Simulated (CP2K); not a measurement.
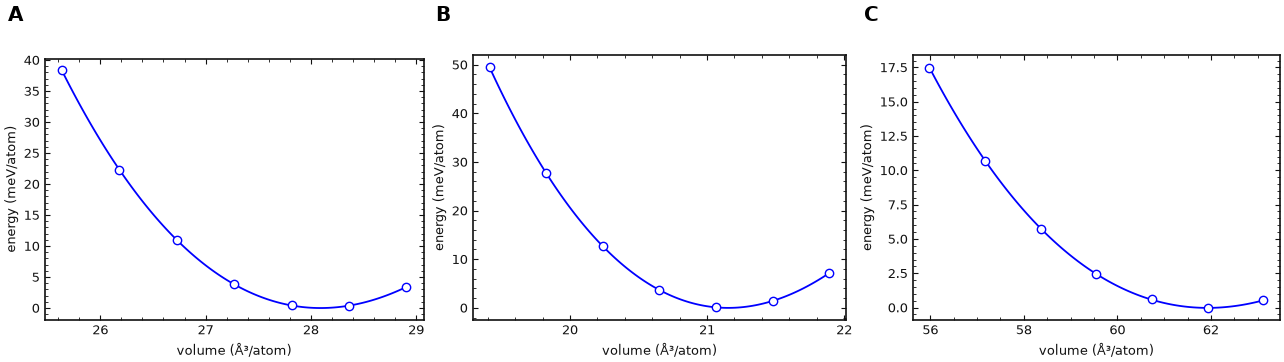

Each panel shows the energy against volume for one of these solids: CsI, Fm-3m (No. 225); SnSe, Fm-3m (No. 225); YS, Fm-3m (No. 225).

Computed with CP2K 2026.2: DFT in Gaussian orbitals with a plane-wave density, no spin polarisation; energies at scaled volumes of the given cell, shape and fractions fixed, counted from the fit's minimum, third-order Birch-Murnaghan fit. Level: PBE.

Question: Match the panels to the solids.

Answer: A is SnSe (energy from 0.39 meV/atom to 38.32 meV/atom, V0 28.09 Å³/atom, B0 48.5 GPa); B is YS (energy from 0.11 meV/atom to 49.43 meV/atom, V0 21.15 Å³/atom, B0 95 GPa); C is CsI (energy from 0.00 meV/atom to 17.45 meV/atom, V0 61.93 Å³/atom, B0 8 GPa).

Run times: 3 timed runs behind this (PBE equation of state; inputs of 2 atoms) needed 2.2 to 7.9 min of wall time each, on one thread of Arm Neoverse V1 or Intel Xeon Platinum 8488C (Sapphire Rapids). The hosts were shared with other jobs.
